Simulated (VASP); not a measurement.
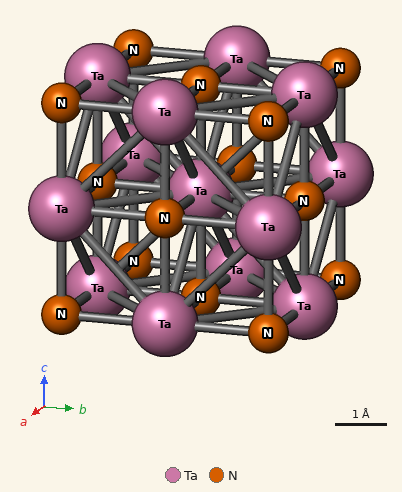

Fig. 1: The structure as given in the input (ball-and-stick view of the cell 4 times as large as that of the calculation, set on its symmetry axes, seen slightly off an axis).

## Run report: TaN, geometry relaxation (part 1 of 2)

TaN (Fm-3m, 2 atoms in the cell), computed with Kohn-Sham DFT of a periodic cell, LDA, VASP PAW LDA potentials, recommended, no spin polarisation (VASP 6.6.1).

The structure derives from a Materials Project entry.

OSZICAR:
```
N       E                     dE             d eps       ncg     rms          rms(c)
DAV:   1     0.666498206578E+02    0.66650E+02   -0.72159E+03   384   0.106E+03
DAV:   2    -0.243599662096E+02   -0.91010E+02   -0.87181E+02   452   0.281E+02
DAV:   3    -0.269436191133E+02   -0.25837E+01   -0.25320E+01   488   0.442E+01
DAV:   4    -0.269630799283E+02   -0.19461E-01   -0.19455E-01   440   0.373E+00
DAV:   5    -0.269632927719E+02   -0.21284E-03   -0.21283E-03   488   0.280E-01    0.270E+01
DAV:   6    -0.241906919409E+02    0.27726E+01   -0.11372E+01   420   0.314E+01    0.120E+01
DAV:   7    -0.240956420534E+02    0.95050E-01   -0.33651E-01   428   0.535E+00    0.723E+00
DAV:   8    -0.240599344351E+02    0.35708E-01   -0.96394E-02   440   0.292E+00    0.645E-01
DAV:   9    -0.240573717984E+02    0.25626E-02   -0.12652E-02   424   0.891E-01    0.242E-01
DAV:  10    -0.240572127909E+02    0.15901E-03   -0.15080E-03   420   0.425E-01    0.843E-02
DAV:  11    -0.240571395862E+02    0.73205E-04   -0.24524E-04   404   0.135E-01    0.180E-02
DAV:  12    -0.240571400253E+02   -0.43914E-06   -0.61930E-06   440   0.235E-02    0.349E-03
DAV:  13    -0.240571399960E+02    0.29255E-07   -0.97870E-08   312   0.340E-03
   1 F= -.24057140E+02 E0= -.24056787E+02  d E =-.240571E+02
       N       E                     dE             d eps       ncg     rms          rms(c)
DAV:   1    -0.240875740184E+02   -0.30434E-01   -0.13282E+00   388   0.155E+01    0.230E+00
DAV:   2    -0.240566830594E+02    0.30891E-01   -0.39414E-02   396   0.236E+00    0.914E-01
DAV:   3    -0.240486125420E+02    0.80705E-02   -0.22784E-02   428   0.180E+00    0.164E-01
DAV:   4    -0.240486540353E+02   -0.41493E-04   -0.24981E-04   460   0.174E-01    0.623E-02
DAV:   5    -0.240486620438E+02   -0.80086E-05   -0.51131E-05   464   0.721E-02    0.130E-02
DAV:   6    -0.240486626147E+02   -0.57091E-06   -0.24376E-06   420   0.139E-02    0.535E-03
DAV:   7    -0.240486624892E+02    0.12552E-06   -0.34223E-07   412   0.490E-03    0.215E-03
DAV:   8    -0.240486624969E+02   -0.77057E-08   -0.28482E-08   196   0.142E-03
   2 F= -.24048662E+02 E0= -.24048329E+02  d E =0.847750E-02
       N       E                     dE             d eps       ncg     rms          rms(c)
DAV:   1    -0.240801264900E+02   -0.31464E-01   -0.77140E-01   388   0.119E+01    0.173E+00
DAV:   2    -0.240627863745E+02    0.17340E-01   -0.22140E-02   396   0.174E+00    0.698E-01
DAV:   3    -0.240580765868E+02    0.47098E-02   -0.13681E-02   424   0.138E+00    0.124E-01
DAV:   4    -0.240581012303E+02   -0.24644E-04   -0.13956E-04   460   0.130E-01    0.526E-02
DAV:   5    -0.240581070322E+02   -0.58018E-05   -0.33450E-05   464   0.569E-02    0.101E-02
DAV:   6    -0.240581074347E+02   -0.40257E-06   -0.19636E-06   432   0.121E-02    0.469E-03
DAV:   7    -0.240581073364E+02    0.98352E-07   -0.23250E-07   368   0.415E-03
   3 F= -.24058107E+02 E0= -.24057758E+02  d E =-.967340E-03
```

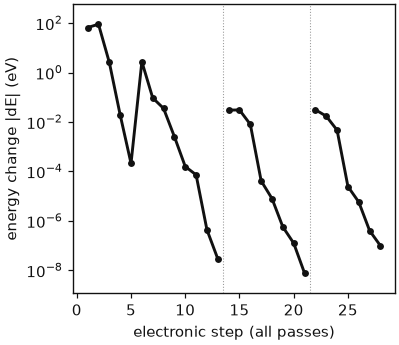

Fig. 2: Convergence of the self-consistent field: energy change |dE| against the electronic step. Each stretch between dotted lines is the SCF of one geometry step of a relaxation. The 3 ionic steps take 7 to 13 electronic steps each. The density is held fixed in the first few steps, and dE rises again when its update begins.

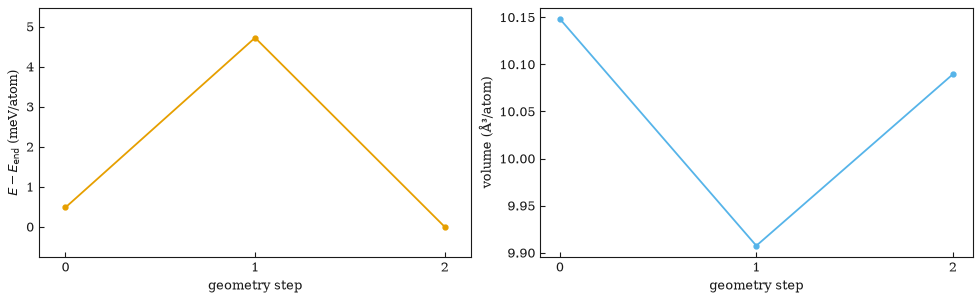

Fig. 3: Progress of the relaxation, step by step (steps are counted from 0). The atoms keep their places relative to the cell (all moves are under 0.005 Å). The energy falls by 0.5 meV per atom in 2 geometry steps. All forces vanish by symmetry, so only the cell relaxes.

Parts of OUTCAR:
```
SYSTEM = TaN
   PREC = Accurate
   ENCUT = 350
   EDIFF = 1E-7
   ISMEAR = 0
   LREAL = .FALSE.
   LASPH = .TRUE.
   NELM = 100
   ISIF = 3
   GGA = CA
   IBRION = 2
   NSW = 80
   EDIFFG = -0.002

 ion  position               nearest neighbor table
   1  0.500  0.500  0.500-   2 2.17   2 2.17   2 2.17   2 2.17   2 2.17   2 2.17
   2  0.000  0.000  0.000-   1 2.17   1 2.17   1 2.17   1 2.17   1 2.17   1 2.17

  LATTYP: Found a face centered cubic cell.
 ALAT       =     4.3300708562

  Lattice vectors:

 A1 = (   0.0000000000,   2.1650354281,   2.1650354281)
 A2 = (   2.1650354281,   0.0000000000,   2.1650354281)
 A3 = (   2.1650354281,   2.1650354281,   0.0000000000)

Analysis of symmetry for initial positions (statically):
=====================================================================
 Subroutine PRICEL returns:
 Original cell was already a primitive cell.

 Routine SETGRP: Setting up the symmetry group for a
 face centered cubic supercell.

 Subroutine GETGRP returns: Found 48 space group operations
 (whereof 48 operations were pure point group operations)
 out of a pool of 48 trial point group operations.

The static configuration has the point symmetry O_h .

Analysis of symmetry for dynamics (positions and initial velocities):
=====================================================================
 Subroutine PRICEL returns:
 Original cell was already a primitive cell.

 Routine SETGRP: Setting up the symmetry group for a
 face centered cubic supercell.

 Subroutine GETGRP returns: Found 48 space group operations
 (whereof 48 operations were pure point group operations)
 out of a pool of 48 trial point group operations.

The dynamic configuration has the point symmetry O_h .

 Subroutine INISYM returns: Found 48 space group operations
 (whereof 48 operations are pure point group operations),
 and found     1 'primitive' translations

----------------------------------------------------------------------------------------

                                     Primitive cell

  volume of cell :      20.2967

  direct lattice vectors                    reciprocal lattice vectors
     0.000000000  2.165035428  2.165035428    -0.230943103  0.230943103  0.230943103
     2.165035428  0.000000000  2.165035428     0.230943103 -0.230943103  0.230943103
     2.165035428  2.165035428  0.000000000     0.230943103  0.230943103 -0.230943103

  length of vectors
     3.061822465  3.061822465  3.061822465     0.400005188  0.400005188  0.400005188

  position of ions in fractional coordinates (direct lattice)
     0.500000000  0.500000000  0.500000000
     0.000000000  0.000000000  0.000000000

  ion indices of the primitive-cell ions
   primitive index   ion index
                 1           1
                 2           2

----------------------------------------------------------------------------------------

 KPOINTS: Automatic mesh

Automatic generation of k-mesh.
 Grid dimensions read from file:
 generate k-points for:    6    6    6

 Generating k-lattice:

  Cartesian coordinates                     Fractional coordinates (reciprocal lattice)
    -0.038490517  0.038490517  0.038490517     0.166666667  0.000000000  0.000000000
     0.038490517 -0.038490517  0.038490517     0.000000000  0.166666667  0.000000000
     0.038490517  0.038490517 -0.038490517     0.000000000  0.000000000  0.166666667

  Length of vectors
     0.066667531  0.066667531  0.066667531

  Shift w.r.t. Gamma in fractional coordinates (k-lattice)
     0.000000000  0.000000000  0.000000000

 Subroutine IBZKPT returns following result:
 ===========================================

 Found     16 irreducible k-points:

 Following reciprocal coordinates:
            Coordinates               Weight
  0.000000  0.000000  0.000000      1.000000
  0.166667  0.000000  0.000000      8.000000
  0.333333  0.000000  0.000000      8.000000
  0.500000  0.000000  0.000000      4.000000
  0.166667  0.166667  0.000000      6.000000
  0.333333  0.166667  0.000000     24.000000
  0.500000  0.166667  0.000000     24.000000
 -0.333333  0.166667  0.000000     24.000000
 -0.166667  0.166667  0.000000     12.000000
  0.333333  0.333333  0.000000      6.000000
  0.500000  0.333333  0.000000     24.000000
 -0.333333  0.333333  0.000000     12.000000
  0.500000  0.500000  0.000000      3.000000
  0.500000  0.333333  0.166667     24.000000
 -0.333333  0.333333  0.166667     24.000000
 -0.333333  0.500000  0.166667     12.000000
   k-points           NKPTS =     16   k-points in BZ     NKDIM =     16   number of bands    NBANDS=     12
   number of dos      NEDOS =    301   number of ions     NIONS =      2
   total plane-waves  NPLWV =   8000
   dimension x,y,z NGX =    20 NGY =   20 NGZ =   20
   dimension x,y,z NGXF=    40 NGYF=   40 NGZF=   40
   ions per type =               1   1
   NGX,Y,Z   is equivalent  to a cutoff of  10.86, 10.86, 10.86 a.u.
   NGXF,Y,Z  is equivalent  to a cutoff of  21.72, 21.72, 21.72 a.u.
 SYSTEM =  TaN
   PREC   = accura    normal or accurate (medium, high low for compatibility)
   ISTART =      0    job   : 0-new  1-cont  2-samecut
   ICHARG =      2    charge: 1-file 2-atom 10-const
   ISPIN  =      1    spin polarized calculation?
   LNONCOLLINEAR =      F non collinear calculations
   LSORBIT =      F    spin-orbit coupling
   LASPH  =      T    aspherical Exc in radial PAW
   ENCUT  =  350.0 eV  25.72 Ry    5.07 a.u.   4.67  4.67  4.67*2*pi/ulx,y,z
   NELM   =    100;   NELMIN=  2; NELMDL= -5     # of ELM steps
   EDIFF  = 0.1E-06   stopping-criterion for ELM
   LREAL  =      F    real-space projection
   EDIFFG = -.2E-02   stopping-criterion for IOM
   NSW    =     80    number of steps for IOM
   IBRION =      2    ionic relax: 0-MD 1-quasi-New 2-CG
   NFREE  =      1    steps in history (QN), initial steepest desc. (CG)
   ISIF   =      3    stress and relaxation
   ISYM   =      2    0-nonsym 1-usesym 2-fastsym
   POTIM  = 0.5000    time-step for ionic-motion
   TEBEG  =    0.0;   TEEND  =   0.0 temperature during run
   PSTRESS=    0.0 pullay stress
   NELECT =      16.0000    total number of electrons
   NUPDOWN=      -1.0000    fix difference up-down
   EMIN   =  10.00;   EMAX   =-10.00  energy-range for DOS
   EFERMI =   0.00;   METHOD = LEGACY
   ISMEAR =     0;   SIGMA  =   0.02  broadening in eV -4-tet -1-fermi 0-gaus
   EFERMI_NEDOS =   21; number of points for ismear=-14 and -15
   IALGO  =     38    algorithm
   IMIX   =      4    mixing-type and parameters
     AMIX     =   0.40;   BMIX     =  1.00
     AMIX_MAG =   1.60;   BMIX_MAG =  1.00
  volume/ion in A,a.u.               =      10.15        68.48
  Fermi-wavevector in a.u.,A,eV,Ry     =   1.512307  2.857845 31.117489  2.287071
  Thomas-Fermi vector in A             =   2.622248
   LORBIT       =      0    0 simple, 1 ext, 2 COOP (PROOUT), +10 PAW based schemes
   GGA     = CA    functional components
   LHFCALC =     F    Hartree Fock is set to
   AEXX    =    0.0000 exact exchange contribution
   IVDW    =     0    specifies the selected vdW correction
   LEPSILON=     F    determine dielectric tensor
   LRPA    =     F    only Hartree local field effects (RPA)
 conjugate gradient relaxation of ions
 non-spin polarized calculation
 Gauss-broadening in eV      SIGMA  =   0.02
  energy-cutoff  :      350.00
  volume of cell :       20.30
 maximum number of plane-waves:       310
 NGX is ok and might be reduce to    20
   NGX =  9   NGY =  9   NGZ =  9

--------------------------------------- Ionic step        1  -------------------------------------------

 number of electron      15.9999995 magnetization

 Free energy of the ion-electron system (eV)
  ---------------------------------------------------
  ext. energy  EPLUGINS =         0.00000000
  ---------------------------------------------------
  free energy    TOTEN  =       -24.05714000 eV

  energy without entropy =      -24.05643306  energy(sigma->0) =      -24.05678653

------------------------ aborting loop because EDIFF is reached ----------------------------------------
```

Cost: the LDA cell relaxation behind this (2 atoms in its input) needed 6.5 s of wall time on one MPI rank of Intel Xeon Platinum 8259CL (Skylake/Cascade Lake). The command was `mpirun -np 1 vasp_std > vasp.out`. The host was shared with other jobs, which can slow a run.
